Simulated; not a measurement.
## Single-point calculation of TaN

- system: TaN (P6₃mc, 4 atoms in the cell)
- method: DFT PBE, scalar-relativistic, plane waves, PAW, spin-polarised

The structure derives from an entry of the Crystallography Open Database. Figures and captions count atoms from 1; the log counts them from 0 in places.

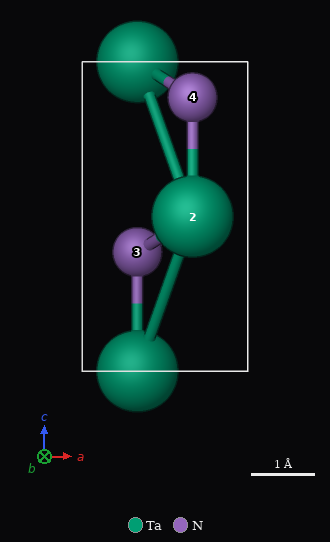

Fig. 1: The structure as given in the input (ball-and-stick view of the cell of the calculation, along the b axis; atoms are numbered from 1 in the order of the input). An atom can appear more than once, as a periodic image.

**The input**
```yaml
crystal:
  lattice:
    - [3.0500020363, 0.0, 0.0]
    - [-1.5250010182, 2.6413792452, 0.0]
    - [0.0, 0.0, 4.940001532]
  atoms:
    - { symbol: Ta, position: [0.3333333333, 0.6666666667, 0.0], spin: 2.0 }
    - { symbol: Ta, position: [0.6666666667, 0.3333333333, 0.5], spin: 2.0 }
    - { symbol: "N", position: [0.3333333333, 0.6666666667, 0.385] }
    - { symbol: "N", position: [0.6666666667, 0.3333333333, 0.885] }
basis:
  ecutwfc: 420
  ecutrho_ratio: 4
kpoints:
  mp_grid: { grid: [12, 12, 8] }
hamiltonian:
  xc: pbe
scf:
  occupations: { method: gaussian, width: 0.05 }
output:
  forces: true
  stress: true
  eigenvalues: true
  populations: true
magnetization:
  spin_polarized: true
```

Machine: 4 threads of Arm Neoverse V1, 24 GiB of memory available, shared host.

Command:
```bash
dft run input.yaml --threads 4 --pin off --max-ram 9216MiB --backend cpu --events-out ev --progress --plain --runs-dir out
```

**Log**
```
Engine: dft, aarch64-unknown-linux-gnu
Pseudopotentials: kind: paw
Pseudopotential: Ta, paw, valence charge 13, recommended cutoff 420 eV (normal), Ta.paw
Pseudopotential: N, paw, valence charge 5, recommended cutoff 420 eV (normal), N.paw
Functional definition: PBE
  parameter kappa = 0.804
  parameter beta = 0.06672455060314922
  exchange = pbe_x(kappa = kappa, mu = beta*pi^2/3)
  correlation = pbe_c(beta = beta)
Crystal: 4 atoms, lattice volume = 39.798 Å³
Basis set: ecut = 420 eV, 785 PW (Γ), exchange–correlation on 48×48×72 points (8 copies of the dense FFT grid, shifted against one another)
Bands: 24, of which v1, the nominal top of the filled ones, is band 18 counted from 1 (17 counted from 0)
Symmetry: 12 space group operations
Space group: P63mc (ITA 186), of the structure as read, at distance tolerance 3.4e-5 Å
Magnetic group: BNS 186.203 (UNI 1433), of the structure as read, at distance tolerance 3.4e-5 Å
k-points: 95 of 1152 (time reversal used)
Non-local potential: Ta, projectors of the file, l = 0: 3, l = 1: 2, l = 2: 2, l = 3: 1
Non-local potential: N, projectors of the file, l = 0: 2, l = 1: 2, l = 2: 1
PAW form: soft (Blöchl's): semilocal exchange-correlation on the pseudo side does not see the compensation charge
PAW one-centre angular grid: Ta, 590 points (default); XC on 64 Gauss nodes
PAW one-centre angular grid: N, 110 points (default); XC on 64 Gauss nodes
Initial density: superposition of atomic densities (chi_scale 0.1, normalization cell, long waves kept (reshape's long-wave potential 0.00 eV rms))
Starting moments: Σ|m| = 4 μB on 2 of 4 sites
Initial wavefunctions: pseudopotential atomic-orbital guess
Functional: x = pbe(κ = 0.804, μ = 0.2195149727645171), c = pbe(β = 0.06672455060314922)
SCF iter   1: F=—  HF=-20631.058638 eV  |F-HF|=—  |Δ(HF+E_count)|=         —  Δρ=8.53e-2 (↑8.53e-2 ↓8.25e-2)  dr2=6.57e0  dr2_m=1.06e0  M=0.508 μB ∫|m|=0.596 μB  β_m=0.30  ethr=3.10e-3  ⟨swp⟩=5.9  Hψ=20885  notcnv=0
Mixer restart at iter 1: flushing history
preconditioner: auto → Kerker (q_TF=auto, 2.683 Å⁻¹)  [metal: Δε(μ)=0.006 eV  Ē_g=12.680 eV  σ=0.050 eV  W_gap=0.07  n_scr=10 (ndim 8)  ℏωp=26.3 eV  f_vac=0.000  D(μ)=2.03/eV (n_scr^D=22)]
spin=Collinear: Kerker preconditioning applied to the charge; magnetization (m = ρ↑ − ρ↓) channel mixes plain (no charge-response kernel on spin).
SCF iter   2: F=—  HF=-20629.543188 eV  |F-HF|=—  |Δ(HF+E_count)|=    1.52e0  Δρ=5.25e-2 (↑5.24e-2 ↓5.25e-2)  dr2=2.00e0  dr2_m=5.56e-1  M=0.404 μB ∫|m|=0.483 μB  β_m=0.50  ethr=3.10e-3  ⟨swp⟩=2.0  Hψ=8655  notcnv=0  defer=306
SCF iter   3: F=—  HF=-20629.767413 eV  |F-HF|=—  |Δ(HF+E_count)|=   2.24e-1  Δρ=1.89e-2 (↑1.44e-2 ↓1.89e-2)  dr2=1.46e-1  dr2_m=5.30e-2  M=0.163 μB ∫|m|=0.205 μB  β_m=0.75  ethr=3.10e-3  ⟨swp⟩=2.1  Hψ=7348  notcnv=0  defer=306
SCF iter   4: F=—  HF=-20629.972956 eV  |F-HF|=—  |Δ(HF+E_count)|=   2.06e-1  Δρ=2.59e-3 (↑2.59e-3 ↓1.74e-3)  dr2=8.03e-3  dr2_m=2.85e-4  M=0.013 μB ∫|m|=0.021 μB  β_m=0.88  ethr=4.07e-4  ⟨swp⟩=2.4  Hψ=9014  notcnv=0  defer=319
SCF iter   5: F=—  HF=-20629.975991 eV  |F-HF|=—  |Δ(HF+E_count)|=   3.04e-3  Δρ=7.27e-4 (↑7.27e-4 ↓4.81e-4)  dr2=5.60e-4  dr2_m=1.82e-5  M=0.002 μB ∫|m|=0.004 μB  β_m=0.94  ethr=2.23e-5  ⟨swp⟩=2.0  Hψ=6270  notcnv=0  defer=319
SCF iter   6: F=—  HF=-20629.976350 eV  |F-HF|=—  |Δ(HF+E_count)|=   3.59e-4  Δρ=1.29e-4 (↑1.29e-4 ↓1.18e-4)  dr2=1.81e-5  dr2_m=2.17e-7  M=-0.000 μB ∫|m|=0.001 μB  β_m=0.97  ethr=1.55e-6  ⟨swp⟩=2.3  Hψ=6475  notcnv=0  defer=319
SCF iter   7: F=—  HF=-20629.976244 eV  |F-HF|=—  |Δ(HF+E_count)|=   1.06e-4  Δρ=2.40e-5 (↑2.40e-5 ↓1.97e-5)  dr2=5.91e-7  dr2_m=2.45e-8  M=-0.000 μB ∫|m|=0.000 μB  β_m=0.98  ethr=5.03e-8  ⟨swp⟩=2.1  Hψ=6389  notcnv=0  defer=319
SCF iter   8: F=—  HF=-20629.976244 eV  |F-HF|=—  |Δ(HF+E_count)|=   2.33e-7  Δρ=4.00e-6 (↑4.00e-6 ↓3.75e-6)  dr2=1.46e-8  dr2_m=7.27e-10  M=-0.000 μB ∫|m|=0.000 μB  β_m=0.99  ethr=1.64e-9  ⟨swp⟩=2.2  Hψ=6531  notcnv=0  defer=319
SCF iter   9: F=—  HF=-20629.976244 eV  |F-HF|=—  |Δ(HF+E_count)|=   4.77e-9  Δρ=8.84e-7 (↑8.84e-7 ↓6.78e-7)  dr2=6.03e-10  dr2_m=2.95e-11  M=-0.000 μB ∫|m|=0.000 μB  β_m=1.00  ethr=4.05e-11  ⟨swp⟩=2.1  Hψ=6875  notcnv=0  defer=319
SCF iter  10: F=-20629.976244 eV  HF=-20629.976244 eV  |F-HF|=3.64e-12  |Δ(HF+E_count)|=  4.40e-10  Δρ=1.79e-7 (↑1.79e-7 ↓1.21e-7)  dr2=2.03e-11  dr2_m=2.79e-12  M=-0.000 μB ∫|m|=0.000 μB  ethr=1.68e-12  ⟨swp⟩=6.7  Hψ=16340  notcnv=0
SCF 1 converged in 10 iterations: F = -20629.976244 eV  dr2 = 2.03e-11
  greatest PAW one-centre occupation: 1.000 electrons in one spin orbital (limit 2), on the Ta atom at site 1 (counted from 0), in its partial waves of l = 0
```

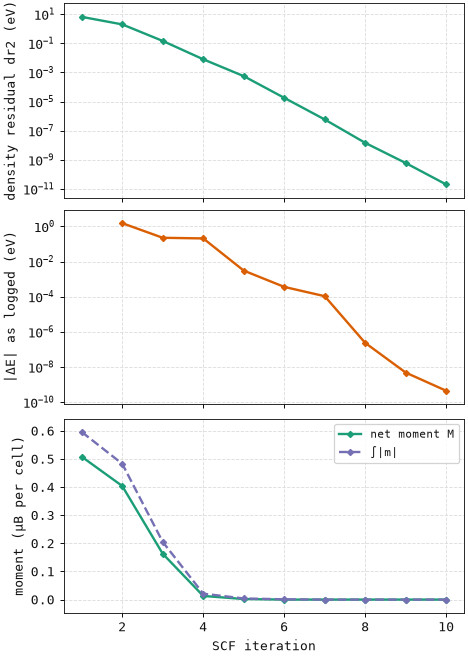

Fig. 2: Convergence of the self-consistent field: density residual dr2, size of the energy change and magnetic moment against the SCF iteration. The residual falls at every step. The net moment goes from 0.5 to 0.0 μB per cell, and ∫|m| falls to zero.

```
WARN: the starting moments were not kept: the SCF closed with an absolute magnetisation of 1.8e-6 μB, where they sum to 4 μB in size (2 sites). That is at most 0.1 of that sum. Measured as dr2_m measures the in/out step, that magnetisation stands 5.4e-13 eV from none, at or under the dr2_threshold of 1.0e-7 eV: it is no larger than a step whose dr2_m would equal this threshold. The system may hold no moment; this SCF shows only that its start led to no more than that. To try another start: raise the starting moments (crystal.atoms[].spin, magnetization.per_species, magnetization.initial_magnetization, or on a non-collinear deck that types none of these the spinor_matrix: blocks that start its atoms; where the total moment is fixed, keep their sum and leave initial_magnetization as it is; typed ones take the place of any that the run laid by itself, positive ones on a crystal's lanthanoids without a Hubbard term where scf.initial_density.shell_occupations: [] is typed) or, if the notice of its spin-set hold's release reads "site moments contracting" or "site moments show no strong build", lengthen the hold (scf.mixing.spin_hold: { on: { confirm: 4 } }). Each may lead to a state that holds a moment. A second SCF, from the converged charge density, with the starting moments and any scf.initial_density.shell_occupations laid on it anew, would have followed, and was not run: the deck does not ask for one (magnetization.retry_lost_moments is false, the default). To let it run, set magnetization.retry_lost_moments: true and run the deck again, where that key's refused combinations let it; where memory then withholds it, that run's warning says so.
SCF converged after 10 iterations
Magnetization: -0.0000 μB (18.0000 up, 18.0000 down)
Absolute magnetization: 0.0000 μB (∫|ρ↑−ρ↓|, with the PAW one-centre terms)
Spin contamination: 0.0000 ħ² per cell (⟨S²⟩ above its minimum at these occupations)
Per-site moments (μB) at R_I (Å): [(1.0685484516630515e-7, 0.7632448702414445), (1.0685484521204457e-7, 0.7632448702414445), (-3.451997581983544e-7, 0.7632448702414445), (-3.451997582582556e-7, 0.7632448702414445)]
Free energy (F): -20629.976244 eV
Harris-Foulkes:  -20629.976244 eV  (|F-HF|=3.64e-12)
Internal energy: -20629.974887 eV  (E = F + TS)
E sigma→0 (E₀):  -20629.975566 eV
Entropy (-TS):   -0.001357 eV (-0.339 meV/atom)
Fermi energy:    22.737903 eV
--- Per-component energies (eV) ---
  E_band       = -46.607512
  E_kinetic    = 1043.964203
  E_local      = -1346.285477  (includes V_loc(G=0)·N_el)
  E_nonlocal   = 134.264764
  E_hartree    = 487.361014
  E_xc         = -569.378772
  E_vxc        = -577.106144  (∫ρ·V_xc dr)
  E_paw        = -17057.588316  (= ΣΔE_a)
  E_vpaw       = -276.167528  (= ΣTr[D̂ρ^β])
  E_aug_tail   = 0.000609  (compensation charges beyond the density's cutoff)
  E_ewald      = -3322.312913
  E_smearing   = -0.001357  (= −TS)
  E_closure    = 0.000000  (closes the sum)
  Σ components = -20629.976244   (vs F -20629.976244, Δ=0.00e0)
--- Forces (eV/Å), atoms counted from 1 ---
  atom   1  Ta    -0.00000000     0.00000000     2.17905236
  atom   2  Ta    -0.00000000    -0.00000000     2.17905236
  atom   3  N      0.00000000     0.00000000    -2.17905187
  atom   4  N      0.00000000    -0.00000000    -2.17905187
  max |Σ_I F_I| component: 9.73e-7 eV/Å
--- Stress (GPa, compression-positive) ---
      145.584476      -0.000000      -0.000000
       -0.000000     145.584476      -0.000000
       -0.000000      -0.000000     120.290140
  P = ⅓ Tr σ = 137.1530 GPa (1371.530 kbar)
--- Band table (eV; the first three rows and the last of 190) ---
  k-point 0 ↑: bands = ["-45.5728", "-45.4764", "-13.3683", "-12.2561", "-12.2561", "-12.0646", "-12.0646", "-12.0071", "3.4508", "5.0407", "13.8884", "13.8884", "14.2249", "14.8489", "14.8489", "15.1605", "21.9148", "21.9148", "22.3490", "24.8549", "25.4084", "25.4084", "27.2439", "28.3315"]
  k-point 1 ↑: bands = ["-45.5691", "-45.4801", "-13.3218", "-12.2490", "-12.2490", "-12.0720", "-12.0720", "-12.0656", "3.5480", "5.0218", "13.9114", "13.9114", "14.1090", "14.7962", "14.7962", "14.9429", "22.0634", "22.0634", "22.5739", "25.0602", "25.3967", "25.3967", "27.4316", "28.3283"]
  k-point 2 ↑: bands = ["-45.5588", "-45.4906", "-13.1878", "-12.2286", "-12.2284", "-12.2284", "-12.0930", "-12.0930", "3.8122", "4.9500", "13.8527", "13.9818", "13.9818", "14.4402", "14.6545", "14.6545", "22.4926", "22.4926", "23.1442", "25.2295", "25.2295", "25.3108", "27.9765", "28.5828"]
  k-point 94 ↓: bands = ["-45.4554", "-45.4554", "-13.2935", "-13.2935", "-12.7657", "-12.7657", "-12.2867", "-12.2867", "6.0814", "6.0814", "13.9350", "13.9350", "15.0620", "15.0620", "16.5664", "16.5664", "20.7264", "20.7264", "24.7012", "24.7012", "25.7220", "25.7220", "27.1823", "27.1823"]
--- Löwdin populations: 4 sites ---
  site symbol       q [e]    m [muB]
     0     Ta     12.3898     0.0000
     1     Ta     12.3898     0.0000
     2      N      5.5089    -0.0000
     3      N      5.5089    -0.0000
  spilling = 0.005628 (of n_electrons = 36.000000)
```

**File populations.tsv**
```
# site	symbol	l	j	q_up	q_dn
# orbitals = lowdin
# n_electrons = 36.000000
# spilling = 0.005628
0	Ta	0_5S	-	0.965529	0.965529
0	Ta	0_6S	-	0.237423	0.237423
0	Ta	1_5P	-	2.973996	2.973996
0	Ta	2_5D	-	2.017941	2.017941
1	Ta	0_5S	-	0.965529	0.965529
1	Ta	0_6S	-	0.237423	0.237423
1	Ta	1_5P	-	2.973996	2.973996
1	Ta	2_5D	-	2.017941	2.017941
2	N	0_2S	-	0.685505	0.685506
2	N	1_2P	-	2.068957	2.068957
3	N	0_2S	-	0.685505	0.685506
3	N	1_2P	-	2.068957	2.068957
```

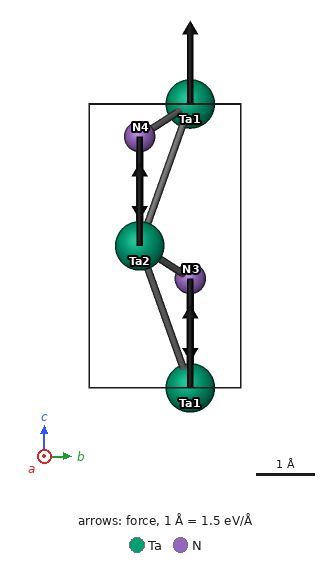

Fig. 3: Forces on the atoms as black arrows (ball-and-stick view of the cell of the calculation, along the a axis; atoms are numbered from 1 in the order of the input). The largest act on Ta1, Ta2 (2.18 eV/Å); N3, N4 (2.18 eV/Å). The geometry is not a stationary point of this energy.

**Key numbers**

```csv
quantity,value
outcome,converged
space group (tolerance 0.01 Å),P6₃mc (186)
electrons treated,36
free energy,−20629.9762 eV
Fermi energy,22.738 eV
gap on the k-point mesh,none (metallic)
net moment of the cell,0.00 μB
integrated absolute moment,0.00 μB
pressure,137.15 GPa
largest force (length of the vector),2.179 eV/Å
wall time,7.5 s (CPU time 29 s)
peak memory,0.49 GiB
```

**Notes**

Warnings of the run: some starting moments were not kept. Spin–orbit coupling is left out, which matters for Ta. The cell is under a pressure of 137 GPa at this level, so it is not at its equilibrium volume.
